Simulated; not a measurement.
**NHCl (quartet): B3LYP, CAM-B3LYP, wB97M-V over a scan of the distance Cl1–H2 along a hydrogen transfer, 6-31G**

How well do these functionals follow the top wave-function level for NHCl (quartet) over a scan of the distance Cl1–H2 along a hydrogen transfer?

Program: an electronic-structure code, Gaussian basis. Level of theory: 6-31G, all electrons in the functionals. These are calculated values, not measurements.

Plan: B3LYP, CAM-B3LYP, wB97M-V, at 1.189 Å; 1.279 Å; 1.324 Å; 1.369 Å; 1.414 Å; 1.459 Å; 1.504 Å; 1.549 Å; 1.594 Å.

## 1. What is computed

The geometry derives from fragments relaxed apart (PBE0/def2-TZVP) and kept rigid, so it is no stationary point. A hydrogen atom is moved between rigid fragments.

3 atoms, charge 0, spin multiplicity 4.

Atoms are counted from 1 here; the program's logs count them from 0.

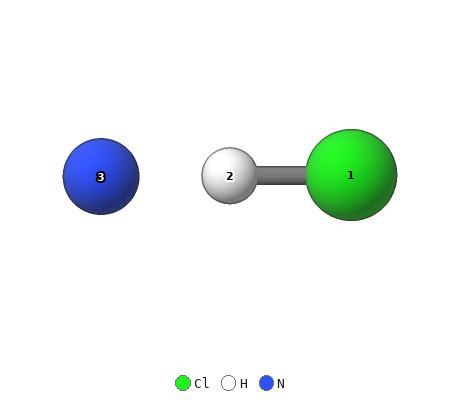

The geometry (chlorine green, hydrogen white, nitrogen blue); atoms are numbered from 1 in the order of the file.

No dispersion term is added; wB97M-V holds VV10 nonlocal correlation. B3LYP takes the VWN-RPA correlation.

The geometry shown and the zero of energy belong to the point 1.279 Å. The yardstick, UCCSDT(Q), and other wave-function levels (R restricted, U unrestricted, valence and pair active spaces) come from earlier runs.

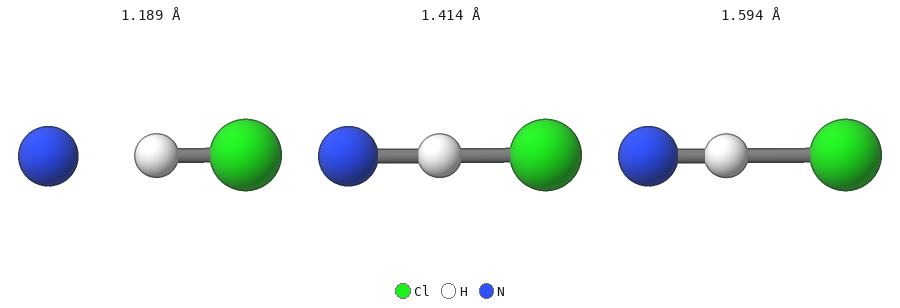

Three points of the scan; sticks are drawn by distance.

## 2. B3LYP, 1.189 Å

The input, in.yaml:

```yaml
crystal:
  periodic: [false, false, false]
  atoms:
    - {symbol: Cl, position_ang: [0.000000, 0.000000, -1.274333]}
    - {symbol: H, position_ang: [0.000000, 0.000000, -0.085333]}
    - {symbol: N, position_ang: [0.000000, 0.000000, 1.359667]}
basis:
  gaussian: {orbitals: 6-31G}
magnetization: {spin_polarized: true, initial_magnetization: 3}
hamiltonian: {xc: {name: B3LYP}}
```

Launch:

```console
dft run in.yaml --threads 1 --pin off --events-out ev --progress --plain --max-ram 3968MiB --backend cpu
```

Standard output, cut to the lines that bear on the results:

```text
Functional definition: B3LYP
  name "B3LYP"
  cite "Stephens, Devlin, Chabalowski & Frisch, J. Phys. Chem. 98, 11623 (1994) doi:10.1021/j100096a001"
  cite "Becke, Phys. Rev. A 38, 3098 (1988) doi:10.1103/PhysRevA.38.3098"
  cite "Lee, Yang & Parr, Phys. Rev. B 37, 785 (1988) doi:10.1103/PhysRevB.37.785"
  cite "Vosko, Wilk & Nusair, Can. J. Phys. 58, 1200 (1980) doi:10.1139/p80-159"
[...]
304 factors; integrals over basis functions are off by at most 2.3e-4 eV
[...]
mean field -14022.82139277 eV, -515.3291811747 hartree, gradient 2.2e-5 eV, S^2 3.754226; 0 other end points of the search recorded, 0 dependent functions left out
reference -14022.82154771 eV, -515.3291868685 hartree; 14, 11 occupied and 10, 13 virtual orbitals, 304 factors
Total energy: -14022.82154771 eV, -515.3291868685 hartree
```

Run time: 0.45 s. Hardware: 1 thread of AMD EPYC 7R13, shared host.

From the report: ⟨S²⟩ of the determinant 3.754 (pure quartet: 3.75).

## 3. B3LYP, 1.279 Å

The input, in.yaml:

```yaml
crystal:
  periodic: [false, false, false]
  atoms:
    - {symbol: Cl, position_ang: [0.000000, 0.000000, -1.304267]}
    - {symbol: H, position_ang: [0.000000, 0.000000, -0.025467]}
    - {symbol: N, position_ang: [0.000000, 0.000000, 1.329733]}
basis:
  gaussian: {orbitals: 6-31G}
magnetization: {spin_polarized: true, initial_magnetization: 3}
hamiltonian: {xc: {name: B3LYP}}
```

Launched as before.

Standard output, cut to the lines that bear on the results:

```text
Functional definition: B3LYP
  name "B3LYP"
  cite "Stephens, Devlin, Chabalowski & Frisch, J. Phys. Chem. 98, 11623 (1994) doi:10.1021/j100096a001"
  cite "Becke, Phys. Rev. A 38, 3098 (1988) doi:10.1103/PhysRevA.38.3098"
  cite "Lee, Yang & Parr, Phys. Rev. B 37, 785 (1988) doi:10.1103/PhysRevB.37.785"
  cite "Vosko, Wilk & Nusair, Can. J. Phys. 58, 1200 (1980) doi:10.1139/p80-159"
[...]
304 factors; integrals over basis functions are off by at most 2.6e-4 eV
[...]
mean field -14023.12776494 eV, -515.3404401442 hartree, gradient 3.8e-5 eV, S^2 3.755597; 0 other end points of the search recorded, 0 dependent functions left out
reference -14023.12792032 eV, -515.3404458541 hartree; 14, 11 occupied and 10, 13 virtual orbitals, 304 factors
Total energy: -14023.12792032 eV, -515.3404458541 hartree
```

Wall time 0.45 s (1 thread of AMD EPYC 7R13, shared host).

From the report: ⟨S²⟩ of the determinant 3.756 (pure quartet: 3.75).

## 4. B3LYP, 1.324 Å

The input, in.yaml:

```yaml
crystal:
  periodic: [false, false, false]
  atoms:
    - {symbol: Cl, position_ang: [0.000000, 0.000000, -1.319333]}
    - {symbol: H, position_ang: [0.000000, 0.000000, 0.004667]}
    - {symbol: N, position_ang: [0.000000, 0.000000, 1.314667]}
basis:
  gaussian: {orbitals: 6-31G}
magnetization: {spin_polarized: true, initial_magnetization: 3}
hamiltonian: {xc: {name: B3LYP}}
```

Launched as before.

Standard output, cut to the lines that bear on the results:

```text
Functional definition: B3LYP
  name "B3LYP"
  cite "Stephens, Devlin, Chabalowski & Frisch, J. Phys. Chem. 98, 11623 (1994) doi:10.1021/j100096a001"
  cite "Becke, Phys. Rev. A 38, 3098 (1988) doi:10.1103/PhysRevA.38.3098"
  cite "Lee, Yang & Parr, Phys. Rev. B 37, 785 (1988) doi:10.1103/PhysRevB.37.785"
  cite "Vosko, Wilk & Nusair, Can. J. Phys. 58, 1200 (1980) doi:10.1139/p80-159"
[...]
304 factors; integrals over basis functions are off by at most 2.6e-4 eV
[...]
mean field -14023.19551750 eV, -515.3429300047 hartree, gradient 8.4e-6 eV, S^2 3.756450; 0 other end points of the search recorded, 0 dependent functions left out
reference -14023.19567291 eV, -515.3429357161 hartree; 14, 11 occupied and 10, 13 virtual orbitals, 304 factors
Total energy: -14023.19567291 eV, -515.3429357161 hartree
```

It took 0.45 s on 1 thread of AMD EPYC 7R13, shared host.

From the report: ⟨S²⟩ of the determinant 3.756 (pure quartet: 3.75).

From 1.279 Å: -6.5 kJ/mol.

## 5. B3LYP, 1.369 Å

The input, in.yaml:

```yaml
crystal:
  periodic: [false, false, false]
  atoms:
    - {symbol: Cl, position_ang: [0.000000, 0.000000, -1.334333]}
    - {symbol: H, position_ang: [0.000000, 0.000000, 0.034667]}
    - {symbol: N, position_ang: [0.000000, 0.000000, 1.299667]}
basis:
  gaussian: {orbitals: 6-31G}
magnetization: {spin_polarized: true, initial_magnetization: 3}
hamiltonian: {xc: {name: B3LYP}}
```

The command is unchanged.

Standard output, cut to the lines that bear on the results:

```text
Functional definition: B3LYP
  name "B3LYP"
  cite "Stephens, Devlin, Chabalowski & Frisch, J. Phys. Chem. 98, 11623 (1994) doi:10.1021/j100096a001"
  cite "Becke, Phys. Rev. A 38, 3098 (1988) doi:10.1103/PhysRevA.38.3098"
  cite "Lee, Yang & Parr, Phys. Rev. B 37, 785 (1988) doi:10.1103/PhysRevB.37.785"
  cite "Vosko, Wilk & Nusair, Can. J. Phys. 58, 1200 (1980) doi:10.1139/p80-159"
[...]
304 factors; integrals over basis functions are off by at most 2.7e-4 eV
[...]
mean field -14023.22925422 eV, -515.3441698064 hartree, gradient 1.7e-5 eV, S^2 3.757293; 0 other end points of the search recorded, 0 dependent functions left out
reference -14023.22940955 eV, -515.3441755148 hartree; 14, 11 occupied and 10, 13 virtual orbitals, 304 factors
Total energy: -14023.22940955 eV, -515.3441755148 hartree
```

Run time: 0.48 s. Hardware: 1 thread of AMD EPYC 7R13, shared host.

From the report: ⟨S²⟩ of the determinant 3.757 (pure quartet: 3.75).

From 1.279 Å: -9.8 kJ/mol.

## 6. B3LYP, 1.414 Å

The input, in.yaml:

```yaml
crystal:
  periodic: [false, false, false]
  atoms:
    - {symbol: Cl, position_ang: [0.000000, 0.000000, -1.349333]}
    - {symbol: H, position_ang: [0.000000, 0.000000, 0.064667]}
    - {symbol: N, position_ang: [0.000000, 0.000000, 1.284667]}
basis:
  gaussian: {orbitals: 6-31G}
magnetization: {spin_polarized: true, initial_magnetization: 3}
hamiltonian: {xc: {name: B3LYP}}
```

The command is unchanged.

Standard output, cut to the lines that bear on the results:

```text
Functional definition: B3LYP
  name "B3LYP"
  cite "Stephens, Devlin, Chabalowski & Frisch, J. Phys. Chem. 98, 11623 (1994) doi:10.1021/j100096a001"
  cite "Becke, Phys. Rev. A 38, 3098 (1988) doi:10.1103/PhysRevA.38.3098"
  cite "Lee, Yang & Parr, Phys. Rev. B 37, 785 (1988) doi:10.1103/PhysRevB.37.785"
  cite "Vosko, Wilk & Nusair, Can. J. Phys. 58, 1200 (1980) doi:10.1139/p80-159"
[...]
304 factors; integrals over basis functions are off by at most 2.7e-4 eV
[...]
mean field -14023.24069080 eV, -515.3445900930 hartree, gradient 2.3e-5 eV, S^2 3.757987; 0 other end points of the search recorded, 0 dependent functions left out
reference -14023.24084595 eV, -515.3445957947 hartree; 14, 11 occupied and 10, 13 virtual orbitals, 304 factors
Total energy: -14023.24084595 eV, -515.3445957947 hartree
```

It took 0.48 s on 1 thread of AMD EPYC 7R13, shared host.

From the report: ⟨S²⟩ of the determinant 3.758 (pure quartet: 3.75).

From 1.279 Å: -10.9 kJ/mol.

## 7. B3LYP, 1.459 Å

The input, in.yaml:

```yaml
crystal:
  periodic: [false, false, false]
  atoms:
    - {symbol: Cl, position_ang: [0.000000, 0.000000, -1.364333]}
    - {symbol: H, position_ang: [0.000000, 0.000000, 0.094667]}
    - {symbol: N, position_ang: [0.000000, 0.000000, 1.269667]}
basis:
  gaussian: {orbitals: 6-31G}
magnetization: {spin_polarized: true, initial_magnetization: 3}
hamiltonian: {xc: {name: B3LYP}}
```

The command is unchanged.

Standard output, cut to the lines that bear on the results:

```text
Functional definition: B3LYP
  name "B3LYP"
  cite "Stephens, Devlin, Chabalowski & Frisch, J. Phys. Chem. 98, 11623 (1994) doi:10.1021/j100096a001"
  cite "Becke, Phys. Rev. A 38, 3098 (1988) doi:10.1103/PhysRevA.38.3098"
  cite "Lee, Yang & Parr, Phys. Rev. B 37, 785 (1988) doi:10.1103/PhysRevB.37.785"
  cite "Vosko, Wilk & Nusair, Can. J. Phys. 58, 1200 (1980) doi:10.1139/p80-159"
[...]
304 factors; integrals over basis functions are off by at most 2.7e-4 eV
[...]
mean field -14023.23544298 eV, -515.3443972390 hartree, gradient 3.1e-5 eV, S^2 3.758392; 0 other end points of the search recorded, 0 dependent functions left out
reference -14023.23559786 eV, -515.3444029310 hartree; 14, 11 occupied and 10, 13 virtual orbitals, 304 factors
Total energy: -14023.23559786 eV, -515.3444029310 hartree
```

Run time: 0.45 s. Hardware: 1 thread of AMD EPYC 7R13, shared host.

From the report: ⟨S²⟩ of the determinant 3.758 (pure quartet: 3.75).

From 1.279 Å: -10.4 kJ/mol.

## 8. B3LYP, 1.504 Å

The input, in.yaml:

```yaml
crystal:
  periodic: [false, false, false]
  atoms:
    - {symbol: Cl, position_ang: [0.000000, 0.000000, -1.379333]}
    - {symbol: H, position_ang: [0.000000, 0.000000, 0.124667]}
    - {symbol: N, position_ang: [0.000000, 0.000000, 1.254667]}
basis:
  gaussian: {orbitals: 6-31G}
magnetization: {spin_polarized: true, initial_magnetization: 3}
hamiltonian: {xc: {name: B3LYP}}
```

Same command.

Standard output, cut to the lines that bear on the results:

```text
Functional definition: B3LYP
  name "B3LYP"
  cite "Stephens, Devlin, Chabalowski & Frisch, J. Phys. Chem. 98, 11623 (1994) doi:10.1021/j100096a001"
  cite "Becke, Phys. Rev. A 38, 3098 (1988) doi:10.1103/PhysRevA.38.3098"
  cite "Lee, Yang & Parr, Phys. Rev. B 37, 785 (1988) doi:10.1103/PhysRevB.37.785"
  cite "Vosko, Wilk & Nusair, Can. J. Phys. 58, 1200 (1980) doi:10.1139/p80-159"
[...]
304 factors; integrals over basis functions are off by at most 2.6e-4 eV
[...]
mean field -14023.21290535 eV, -515.3435689965 hartree, gradient 5.9e-6 eV, S^2 3.758431; 1 other end points of the search recorded, 0 dependent functions left out
reference -14023.21305992 eV, -515.3435746768 hartree; 14, 11 occupied and 10, 13 virtual orbitals, 304 factors
Total energy: -14023.21305992 eV, -515.3435746768 hartree
```

It took 0.51 s on 1 thread of AMD EPYC 7R13, shared host.

From the report: ⟨S²⟩ of the determinant 3.758 (pure quartet: 3.75).

From 1.279 Å: -8.2 kJ/mol.

## 9. B3LYP, 1.549 Å

The input, in.yaml:

```yaml
crystal:
  periodic: [false, false, false]
  atoms:
    - {symbol: Cl, position_ang: [0.000000, 0.000000, -1.394333]}
    - {symbol: H, position_ang: [0.000000, 0.000000, 0.154667]}
    - {symbol: N, position_ang: [0.000000, 0.000000, 1.239667]}
basis:
  gaussian: {orbitals: 6-31G}
magnetization: {spin_polarized: true, initial_magnetization: 3}
hamiltonian: {xc: {name: B3LYP}}
```

Launched as before.

Standard output, cut to the lines that bear on the results:

```text
Functional definition: B3LYP
  name "B3LYP"
  cite "Stephens, Devlin, Chabalowski & Frisch, J. Phys. Chem. 98, 11623 (1994) doi:10.1021/j100096a001"
  cite "Becke, Phys. Rev. A 38, 3098 (1988) doi:10.1103/PhysRevA.38.3098"
  cite "Lee, Yang & Parr, Phys. Rev. B 37, 785 (1988) doi:10.1103/PhysRevB.37.785"
  cite "Vosko, Wilk & Nusair, Can. J. Phys. 58, 1200 (1980) doi:10.1139/p80-159"
[...]
304 factors; integrals over basis functions are off by at most 2.6e-4 eV
[...]
mean field -14023.16587407 eV, -515.3418406287 hartree, gradient 7.1e-6 eV, S^2 3.758122; 1 other end points of the search recorded, 0 dependent functions left out
reference -14023.16602828 eV, -515.3418462961 hartree; 14, 11 occupied and 10, 13 virtual orbitals, 304 factors
Total energy: -14023.16602828 eV, -515.3418462961 hartree
```

Wall time 0.48 s (1 thread of AMD EPYC 7R13, shared host).

From the report: ⟨S²⟩ of the determinant 3.758 (pure quartet: 3.75).

From 1.279 Å: -3.7 kJ/mol.

## 10. B3LYP, 1.594 Å

The input, in.yaml:

```yaml
crystal:
  periodic: [false, false, false]
  atoms:
    - {symbol: Cl, position_ang: [0.000000, 0.000000, -1.409333]}
    - {symbol: H, position_ang: [0.000000, 0.000000, 0.184667]}
    - {symbol: N, position_ang: [0.000000, 0.000000, 1.224667]}
basis:
  gaussian: {orbitals: 6-31G}
magnetization: {spin_polarized: true, initial_magnetization: 3}
hamiltonian: {xc: {name: B3LYP}}
```

Same command.

Standard output, cut to the lines that bear on the results:

```text
Functional definition: B3LYP
  name "B3LYP"
  cite "Stephens, Devlin, Chabalowski & Frisch, J. Phys. Chem. 98, 11623 (1994) doi:10.1021/j100096a001"
  cite "Becke, Phys. Rev. A 38, 3098 (1988) doi:10.1103/PhysRevA.38.3098"
  cite "Lee, Yang & Parr, Phys. Rev. B 37, 785 (1988) doi:10.1103/PhysRevB.37.785"
  cite "Vosko, Wilk & Nusair, Can. J. Phys. 58, 1200 (1980) doi:10.1139/p80-159"
[...]
304 factors; integrals over basis functions are off by at most 2.6e-4 eV
[...]
mean field -14023.08033329 eV, -515.3386970633 hartree, gradient 2.2e-5 eV, S^2 3.757562; 1 other end points of the search recorded, 0 dependent functions left out
reference -14023.08048714 eV, -515.3387027170 hartree; 14, 11 occupied and 10, 13 virtual orbitals, 304 factors
Total energy: -14023.08048714 eV, -515.3387027170 hartree
```

Wall time 0.48 s (1 thread of AMD EPYC 7R13, shared host).

From the report: ⟨S²⟩ of the determinant 3.758 (pure quartet: 3.75).

From 1.279 Å: +4.6 kJ/mol.

## 11. CAM-B3LYP, 1.189 Å

The input, in.yaml:

```yaml
crystal:
  periodic: [false, false, false]
  atoms:
    - {symbol: Cl, position_ang: [0.000000, 0.000000, -1.274333]}
    - {symbol: H, position_ang: [0.000000, 0.000000, -0.085333]}
    - {symbol: N, position_ang: [0.000000, 0.000000, 1.359667]}
basis:
  gaussian: {orbitals: 6-31G}
magnetization: {spin_polarized: true, initial_magnetization: 3}
hamiltonian: {xc: {name: CAM-B3LYP}}
```

Launched as before.

Standard output, cut to the lines that bear on the results:

```text
Functional definition: CAM-B3LYP
  name "CAM-B3LYP"
  cite "Yanai, Tew & Handy, Chem. Phys. Lett. 393, 51 (2004) doi:10.1016/j.cplett.2004.06.011"
  cite "Iikura, Tsuneda, Yanai & Hirao, J. Chem. Phys. 115, 3540 (2001) doi:10.1063/1.1383587"
  cite "Becke, Phys. Rev. A 38, 3098 (1988) doi:10.1103/PhysRevA.38.3098"
  cite "Lee, Yang & Parr, Phys. Rev. B 37, 785 (1988) doi:10.1103/PhysRevB.37.785"
[...]
304 factors; integrals over basis functions are off by at most 2.3e-4 eV
105 factors; integrals over basis functions are off by at most 3.3e-6 eV
[...]
mean field -14022.07878054 eV, -515.3018906785 hartree, gradient 8.4e-5 eV, S^2 3.754354; 0 other end points of the search recorded, 0 dependent functions left out
reference -14022.07885580 eV, -515.3018934444 hartree; 14, 11 occupied and 10, 13 virtual orbitals, 304 factors
Total energy: -14022.07885580 eV, -515.3018934444 hartree
```

It took 0.54 s on 1 thread of AMD EPYC 7R13, shared host.

From the report: ⟨S²⟩ of the determinant 3.754 (pure quartet: 3.75).

## 12. CAM-B3LYP, 1.279 Å

The input, in.yaml:

```yaml
crystal:
  periodic: [false, false, false]
  atoms:
    - {symbol: Cl, position_ang: [0.000000, 0.000000, -1.304267]}
    - {symbol: H, position_ang: [0.000000, 0.000000, -0.025467]}
    - {symbol: N, position_ang: [0.000000, 0.000000, 1.329733]}
basis:
  gaussian: {orbitals: 6-31G}
magnetization: {spin_polarized: true, initial_magnetization: 3}
hamiltonian: {xc: {name: CAM-B3LYP}}
```

The command is unchanged.

Standard output, cut to the lines that bear on the results:

```text
Functional definition: CAM-B3LYP
  name "CAM-B3LYP"
  cite "Yanai, Tew & Handy, Chem. Phys. Lett. 393, 51 (2004) doi:10.1016/j.cplett.2004.06.011"
  cite "Iikura, Tsuneda, Yanai & Hirao, J. Chem. Phys. 115, 3540 (2001) doi:10.1063/1.1383587"
  cite "Becke, Phys. Rev. A 38, 3098 (1988) doi:10.1103/PhysRevA.38.3098"
  cite "Lee, Yang & Parr, Phys. Rev. B 37, 785 (1988) doi:10.1103/PhysRevB.37.785"
[...]
304 factors; integrals over basis functions are off by at most 2.6e-4 eV
105 factors; integrals over basis functions are off by at most 3.3e-6 eV
[...]
mean field -14022.35098871 eV, -515.3118941444 hartree, gradient 2.5e-5 eV, S^2 3.756337; 0 other end points of the search recorded, 0 dependent functions left out
reference -14022.35106421 eV, -515.3118969189 hartree; 14, 11 occupied and 10, 13 virtual orbitals, 304 factors
Total energy: -14022.35106421 eV, -515.3118969189 hartree
```

It took 0.54 s on 1 thread of AMD EPYC 7R13, shared host.

From the report: ⟨S²⟩ of the determinant 3.756 (pure quartet: 3.75).

## 13. CAM-B3LYP, 1.324 Å

The input, in.yaml:

```yaml
crystal:
  periodic: [false, false, false]
  atoms:
    - {symbol: Cl, position_ang: [0.000000, 0.000000, -1.319333]}
    - {symbol: H, position_ang: [0.000000, 0.000000, 0.004667]}
    - {symbol: N, position_ang: [0.000000, 0.000000, 1.314667]}
basis:
  gaussian: {orbitals: 6-31G}
magnetization: {spin_polarized: true, initial_magnetization: 3}
hamiltonian: {xc: {name: CAM-B3LYP}}
```

The command is unchanged.

Standard output, cut to the lines that bear on the results:

```text
Functional definition: CAM-B3LYP
  name "CAM-B3LYP"
  cite "Yanai, Tew & Handy, Chem. Phys. Lett. 393, 51 (2004) doi:10.1016/j.cplett.2004.06.011"
  cite "Iikura, Tsuneda, Yanai & Hirao, J. Chem. Phys. 115, 3540 (2001) doi:10.1063/1.1383587"
  cite "Becke, Phys. Rev. A 38, 3098 (1988) doi:10.1103/PhysRevA.38.3098"
  cite "Lee, Yang & Parr, Phys. Rev. B 37, 785 (1988) doi:10.1103/PhysRevB.37.785"
[...]
304 factors; integrals over basis functions are off by at most 2.6e-4 eV
105 factors; integrals over basis functions are off by at most 3.5e-6 eV
[...]
mean field -14022.39984595 eV, -515.3136896147 hartree, gradient 2.9e-5 eV, S^2 3.757681; 0 other end points of the search recorded, 0 dependent functions left out
reference -14022.39992147 eV, -515.3136923899 hartree; 14, 11 occupied and 10, 13 virtual orbitals, 304 factors
Total energy: -14022.39992147 eV, -515.3136923899 hartree
```

It took 0.54 s on 1 thread of AMD EPYC 7R13, shared host.

From the report: ⟨S²⟩ of the determinant 3.758 (pure quartet: 3.75).

From 1.279 Å: -4.7 kJ/mol.

## 14. CAM-B3LYP, 1.369 Å

The input, in.yaml:

```yaml
crystal:
  periodic: [false, false, false]
  atoms:
    - {symbol: Cl, position_ang: [0.000000, 0.000000, -1.334333]}
    - {symbol: H, position_ang: [0.000000, 0.000000, 0.034667]}
    - {symbol: N, position_ang: [0.000000, 0.000000, 1.299667]}
basis:
  gaussian: {orbitals: 6-31G}
magnetization: {spin_polarized: true, initial_magnetization: 3}
hamiltonian: {xc: {name: CAM-B3LYP}}
```

The command is unchanged.

Standard output, cut to the lines that bear on the results:

```text
Functional definition: CAM-B3LYP
  name "CAM-B3LYP"
  cite "Yanai, Tew & Handy, Chem. Phys. Lett. 393, 51 (2004) doi:10.1016/j.cplett.2004.06.011"
  cite "Iikura, Tsuneda, Yanai & Hirao, J. Chem. Phys. 115, 3540 (2001) doi:10.1063/1.1383587"
  cite "Becke, Phys. Rev. A 38, 3098 (1988) doi:10.1103/PhysRevA.38.3098"
  cite "Lee, Yang & Parr, Phys. Rev. B 37, 785 (1988) doi:10.1103/PhysRevB.37.785"
[...]
304 factors; integrals over basis functions are off by at most 2.7e-4 eV
105 factors; integrals over basis functions are off by at most 3.9e-6 eV
[...]
mean field -14022.41490902 eV, -515.3142431721 hartree, gradient 3.3e-5 eV, S^2 3.759097; 0 other end points of the search recorded, 0 dependent functions left out
reference -14022.41498448 eV, -515.3142459455 hartree; 14, 11 occupied and 10, 13 virtual orbitals, 304 factors
Total energy: -14022.41498448 eV, -515.3142459455 hartree
```

Wall time 0.54 s (1 thread of AMD EPYC 7R13, shared host).

From the report: ⟨S²⟩ of the determinant 3.759 (pure quartet: 3.75).

From 1.279 Å: -6.2 kJ/mol.

## 15. CAM-B3LYP, 1.414 Å

The input, in.yaml:

```yaml
crystal:
  periodic: [false, false, false]
  atoms:
    - {symbol: Cl, position_ang: [0.000000, 0.000000, -1.349333]}
    - {symbol: H, position_ang: [0.000000, 0.000000, 0.064667]}
    - {symbol: N, position_ang: [0.000000, 0.000000, 1.284667]}
basis:
  gaussian: {orbitals: 6-31G}
magnetization: {spin_polarized: true, initial_magnetization: 3}
hamiltonian: {xc: {name: CAM-B3LYP}}
```

Launched as before.

Standard output, cut to the lines that bear on the results:

```text
Functional definition: CAM-B3LYP
  name "CAM-B3LYP"
  cite "Yanai, Tew & Handy, Chem. Phys. Lett. 393, 51 (2004) doi:10.1016/j.cplett.2004.06.011"
  cite "Iikura, Tsuneda, Yanai & Hirao, J. Chem. Phys. 115, 3540 (2001) doi:10.1063/1.1383587"
  cite "Becke, Phys. Rev. A 38, 3098 (1988) doi:10.1103/PhysRevA.38.3098"
  cite "Lee, Yang & Parr, Phys. Rev. B 37, 785 (1988) doi:10.1103/PhysRevB.37.785"
[...]
304 factors; integrals over basis functions are off by at most 2.7e-4 eV
105 factors; integrals over basis functions are off by at most 4.3e-6 eV
[...]
mean field -14022.40910281 eV, -515.3140297981 hartree, gradient 7.9e-5 eV, S^2 3.760347; 0 other end points of the search recorded, 0 dependent functions left out
reference -14022.40917817 eV, -515.3140325674 hartree; 14, 11 occupied and 10, 13 virtual orbitals, 304 factors
Total energy: -14022.40917817 eV, -515.3140325674 hartree
```

Run time: 0.57 s. Hardware: 1 thread of AMD EPYC 7R13, shared host.

From the report: ⟨S²⟩ of the determinant 3.760 (pure quartet: 3.75).

From 1.279 Å: -5.6 kJ/mol.

[end of part 1 of 3]
